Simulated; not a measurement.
# MoH+ (singlet): one geometry, many settings

Aim: run MoH+ (singlet) at one geometry under a spread of methods and options, and see what each costs and gives.

Program: an electronic-structure code, Gaussian basis. Level of theory: the settings change from run to run. These are calculated values, not measurements.

12 further runs of the same task are left out: 4 for a known fault of the program, 2 that didn't finish, 6 set aside as unsound or not needed.

### 1 The system

The geometry is a PBE0/def2-TZVP stationary point (not a proven minimum). No spin-orbit coupling is included. Elements past krypton take def2 core potentials.

2 atoms, charge 1, spin multiplicity 1.

Atoms are counted from 1 here; the program's logs count them from 0.

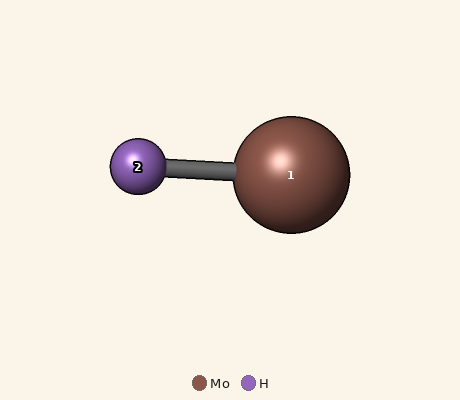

The geometry (molybdenum brown, hydrogen purple); atoms are numbered from 1 in the order of the file.

### 2 BCCD(T) on RHF/def2-SVP

Contents of in.yaml:

```yaml
crystal:
  periodic: [false, false, false]
  atoms:
    - {symbol: Mo, position_ang: [0.000000, 0.000000, 0.000000]}
    - {symbol: H, position_ang: [0.000000, 0.000000, 1.646400]}
basis:
  gaussian: {orbitals: def2-SVP}
total_charge: 1
magnetization: {spin_polarized: false}
correlation: {method: bccd_t, electrons: all}
output: {forces: true}
```

Started as:

```
$ dft run in.yaml --threads 1 --pin off --events-out ev --progress --plain --max-ram 2393MiB
```

Log:

```text
Functional definition: HF
  name "HF"
  cite "Fock, Z. Phys. 61, 126 (1930) doi:10.1007/BF01340294"
  parent pbe
  exchange = exact_x
  correlation = 0
380 factors; integrals over basis functions are off by at most 1.4e-3 eV
mean field evaluation 1: about -1839.5084 eV, gradient 2.4e1 eV
mean field evaluation 2: about -1839.5132 eV, gradient 2.4e1 eV
mean field evaluation 4: about -1840.6761 eV, gradient 1.5e0 eV
mean field evaluation 8: about -1840.6977 eV, gradient 6.9e-4 eV
mean field evaluation 16: about -1842.2605 eV, gradient 5.9e-1 eV
mean field evaluation 32: about -1840.6977 eV, gradient 9.1e-4 eV
mean field evaluation 64: about -1826.9233 eV, gradient 3.5e1 eV
mean field evaluation 96: about -1842.0038 eV, gradient 9.6e-2 eV
mean field evaluation 128: about -1842.1840 eV, gradient 2.5e0 eV
mean field evaluation 160: about -1841.9319 eV, gradient 6.2e0 eV
mean field evaluation 192: about -1841.9591 eV, gradient 1.6e0 eV
mean field evaluation 224: about -1839.8605 eV, gradient 2.5e0 eV
mean field evaluation 256: about -1842.2612 eV, gradient 4.0e-5 eV
mean field evaluation 288: about -1839.8861 eV, gradient 1.9e0 eV
mean field evaluation 320: about -1841.9864 eV, gradient 6.7e-1 eV
mean field evaluation 352: about -1841.6248 eV, gradient 1.2e-3 eV
mean field evaluation 384: about -1840.5248 eV, gradient 6.1e-2 eV
mean field evaluation 416: about -1839.5232 eV, gradient 3.7e0 eV
mean field evaluation 448: about -1841.4524 eV, gradient 6.8e0 eV
mean field evaluation 480: about -1840.7467 eV, gradient 3.6e0 eV
mean field evaluation 512: about -1840.3230 eV, gradient 1.4e0 eV
mean field evaluation 544: about -1834.0677 eV, gradient 3.4e1 eV
mean field evaluation 576: about -1823.8697 eV, gradient 2.0e-1 eV
mean field evaluation 608: about -1841.6248 eV, gradient 6.5e-3 eV
mean field evaluation 640: about -1841.6248 eV, gradient 2.7e-2 eV
mean field evaluation 672: about -1840.6941 eV, gradient 3.2e-1 eV
mean field evaluation 704: about -1837.9745 eV, gradient 1.2e-3 eV
mean field evaluation 736: about -1840.5250 eV, gradient 2.4e-3 eV
mean field evaluation 768: about -1842.0039 eV, gradient 4.3e-4 eV
mean field evaluation 800: about -1840.4879 eV, gradient 6.0e-1 eV
mean field evaluation 832: about -1841.6248 eV, gradient 5.2e-4 eV
mean field evaluation 864: about -1839.6628 eV, gradient 3.2e0 eV
mean field evaluation 896: about -1822.8541 eV, gradient 3.5e1 eV
mean field evaluation 928: about -1842.0037 eV, gradient 8.0e-2 eV
mean field evaluation 960: about -1840.5729 eV, gradient 2.4e0 eV
mean field evaluation 992: about -1841.6226 eV, gradient 3.1e-2 eV
mean field -1842.26120076 eV, -67.7018503984 hartree, gradient 2.1e-6 eV, S^2 0.000000; 20 other end points of the search recorded, 0 dependent functions left out; unrestricted orbitals would lower it
mean field evaluation 1024: about -1843.8870 eV, gradient 4.3e-3 eV
mean field evaluation 1056: about -1840.6761 eV, gradient 1.1e0 eV
mean field evaluation 1088: about -1843.8790 eV, gradient 1.4e0 eV
mean field evaluation 1120: about -1843.7651 eV, gradient 3.3e0 eV
mean field evaluation 1152: about -1842.8132 eV, gradient 2.7e0 eV
mean field evaluation 1184: about -1843.8864 eV, gradient 3.4e-2 eV
mean field evaluation 1216: about -1842.4510 eV, gradient 6.3e-1 eV
mean field evaluation 1248: about -1843.7170 eV, gradient 2.3e-4 eV
mean field evaluation 1280: about -1843.7170 eV, gradient 2.3e-4 eV
mean field evaluation 1312: about -1842.2612 eV, gradient 4.0e-3 eV
determinant -1842.26120076 eV, -67.7018503984 hartree, with singles and doubles -1848.87259362 eV, -67.9448146048 hartree
determinant -1842.00385637 eV, -67.6923931665 hartree, with singles and doubles -1848.72068098 eV, -67.9392319181 hartree
determinant -1841.62480012 eV, -67.6784631065 hartree, with singles and doubles -1848.48931958 eV, -67.9307295435 hartree
determinant -1840.69769815 eV, -67.6443927371 hartree, with singles and doubles -1847.81882828 eV, -67.9060894427 hartree
determinant -1840.52498781 eV, -67.6380457495 hartree, with singles and doubles -1847.26952359 eV, -67.8859028677 hartree
determinant -1840.07519481 eV, -67.6215161616 hartree, with singles and doubles -1847.06671539 eV, -67.8784498036 hartree
determinant -1839.92943373 eV, -67.6161595405 hartree, with singles and doubles -1847.51118565 eV, -67.8947837845 hartree
determinant -1839.80919801 eV, -67.6117409593 hartree, with singles and doubles -1847.22183997 eV, -67.8841505270 hartree
determinant -1839.78253235 eV, -67.6107610143 hartree, with singles and doubles -1847.00910977 eV, -67.8763328364 hartree
determinant -1842.26120076 eV, -67.7018503984 hartree, with singles and doubles -1848.87894307 eV, -67.9450479426 hartree
determinant -1842.00385637 eV, -67.6923931665 hartree, with singles and doubles -1848.72690900 eV, -67.9394607938 hartree
determinant -1841.62480012 eV, -67.6784631065 hartree, with singles and doubles -1848.50391651 eV, -67.9312659707 hartree
determinant -1840.69769815 eV, -67.6443927371 hartree, with singles and doubles -1847.87973714 eV, -67.9083278019 hartree
mean field evaluation 1344: about -1842.2612 eV, gradient 3.0e-6 eV
unrestricted determinant -1843.88697031 eV, -67.7615963274 hartree, S^2 2.0020
reference -1842.26120076 eV, -67.7018503984 hartree; 7, 7 occupied and 29, 29 virtual orbitals, 380 factors
second order -6.00044507 eV of doubles, -0.00000000 eV of singles
cycle   1  -6.60401061 eV  change    1.4e-2 eV  update   8.1e-3
cycle   2  -6.60587750 eV  change   -1.9e-3 eV  update   2.0e-3
cycle   3  -6.60632362 eV  change   -4.5e-4 eV  update   9.3e-4
cycle   4  -6.60630188 eV  change    2.2e-5 eV  update   4.8e-4
cycle   5  -6.60674850 eV  change   -4.5e-4 eV  update   2.6e-4
cycle   6  -6.60679812 eV  change   -5.0e-5 eV  update   1.2e-4
cycle   7  -6.60683338 eV  change   -3.5e-5 eV  update   7.3e-5
cycle   8  -6.60684683 eV  change   -1.3e-5 eV  update   4.6e-5
cycle   9  -6.60685139 eV  change   -4.6e-6 eV  update   2.9e-5
cycle  10  -6.60683289 eV  change    1.8e-5 eV  update   1.8e-5
cycle  11  -6.60683082 eV  change    2.1e-6 eV  update   1.1e-5
cycle  12  -6.60682965 eV  change    1.2e-6 eV  update   6.6e-6
cycle  13  -6.60682978 eV  change   -1.2e-7 eV  update   4.3e-6
cycle  14  -6.60682971 eV  change    7.3e-8 eV  update   2.9e-6
cycle  15  -6.60682836 eV  change    1.3e-6 eV  update   1.7e-6
cycle  16  -6.60682777 eV  change    5.9e-7 eV  update   1.0e-6
cycle  17  -6.60682735 eV  change    4.2e-7 eV  update   7.0e-7
cycle  18  -6.60682718 eV  change    1.7e-7 eV  update   4.4e-7
cycle  19  -6.60682731 eV  change   -1.3e-7 eV  update   2.9e-7
perturbative correction -0.23730725 eV, -0.0087208807 hartree
the calculation of the forces begins
Total energy: -1849.10533532 eV, -67.9533677044 hartree
Atom 0 at     0.000000     0.000000     0.000000 Å, force    -0.000000     0.000000    -0.059478 eV/Å
Atom 1 at     0.000000     0.000000     1.646400 Å, force     0.000000     0.000000     0.059478 eV/Å
Dipole moment:     0.000000    -0.000000    -0.435760 e Å
```

Run time: 4.1 s. Hardware: 1 thread of Arm Neoverse V2, shared host.

From the report: correlation -6.8441 eV; largest double amplitude 0.08.

### 3 HF/def2-SVP

Contents of in.yaml:

```yaml
crystal:
  periodic: [false, false, false]
  atoms:
    - {symbol: Mo, position_ang: [0.000000, 0.000000, 0.000000]}
    - {symbol: H, position_ang: [0.000000, 0.000000, 1.646400]}
basis:
  gaussian: {orbitals: def2-SVP, fitting: {mean_field: def2-universal-jkfit}}
total_charge: 1
magnetization: {spin_polarized: false}
hamiltonian: {xc: hf}
output: {orbitals: {seedname: orbitals}}
```

The command is unchanged.

Log:

```text
Functional definition: HF
  name "HF"
  cite "Fock, Z. Phys. 61, 126 (1930) doi:10.1007/BF01340294"
  parent pbe
  exchange = exact_x
  correlation = 0
273 factors; integrals over basis functions are off by at most 2.8e-1 eV
mean field evaluation 1: about -1839.5114 eV, gradient 2.4e1 eV
mean field evaluation 2: about -1840.5747 eV, gradient 5.6e0 eV
mean field evaluation 4: about -1840.6936 eV, gradient 5.1e-1 eV
mean field evaluation 8: about -1840.9907 eV, gradient 2.1e0 eV
mean field evaluation 16: about -1840.6958 eV, gradient 5.0e-1 eV
mean field evaluation 32: about -1841.7705 eV, gradient 1.9e0 eV
mean field evaluation 64: about -1841.9236 eV, gradient 1.1e0 eV
mean field evaluation 96: about -1840.2451 eV, gradient 7.4e-1 eV
mean field evaluation 128: about -1841.5551 eV, gradient 2.7e0 eV
mean field evaluation 160: about -1842.0043 eV, gradient 5.8e-6 eV
mean field -1842.26165505 eV, -67.7018670933 hartree, gradient 1.5e-5 eV, S^2 0.000000; 6 other end points of the search recorded, 0 dependent functions left out
reference -1842.26165505 eV, -67.7018670933 hartree; 7, 7 occupied and 29, 29 virtual orbitals, 273 factors
Total energy: -1842.26165505 eV, -67.7018670933 hartree
```

It took 0.27 s on 1 thread of Arm Neoverse V2, shared host.

[end of part 1 of 2]
